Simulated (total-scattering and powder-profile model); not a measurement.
# Pair distribution function of In₂Bi

In₂Bi (space group P6₃/mmc, No. 194), with a = 5.476 Å and c = 6.540 Å. G(r) = 4πr(ρ(r) − ρ₀) was simulated for X-rays from the atoms' positions and thermal motion, cut at Q = 22 Å⁻¹ as a measurement would be.

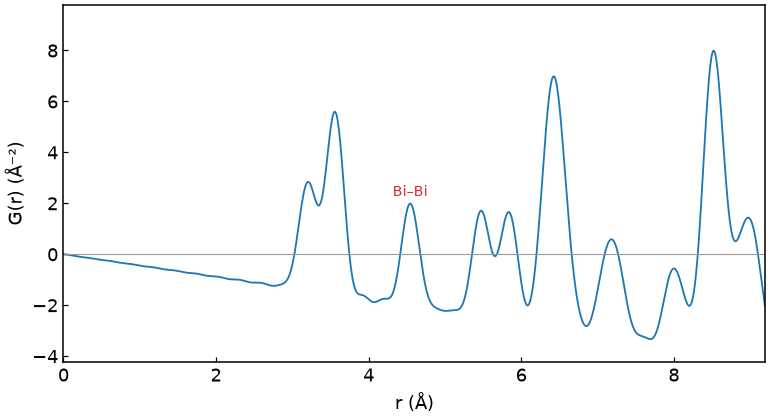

In–Bi pairs make the first peak, at 3.21 Å. In the structure In has on average 2.5 Bi neighbours at 3.16 to 3.27 Å. In–In pairs at 3.27 Å lie under the same peak or beside it. Next come In–Bi pairs at 3.56 Å and In–In pairs at 3.56 Å. Below the first distance there are no pairs, so G(r) falls along −4πρ₀r, here with ρ₀ = 0.035 atoms/Å³; the ripples on that line and between the peaks come from the cut at Q = 22 Å⁻¹. With X-rays a pair counts by the product of its electrons: Bi–Bi weighs 2.9 times as much as In–In.

| pair | distance (Å) | neighbours per first atom |
| --- | --- | --- |
| In–Bi | 3.16 to 3.27 | 2.5 |
| In–In | 3.27 | 1 |
| In–Bi | 3.56 | 3 |
| In–In | 3.56 | 6 |
| Bi–Bi | 4.55 | 6 |
| In–In | 4.55 | 3 |
| Bi–Bi | 5.48 | 6 |
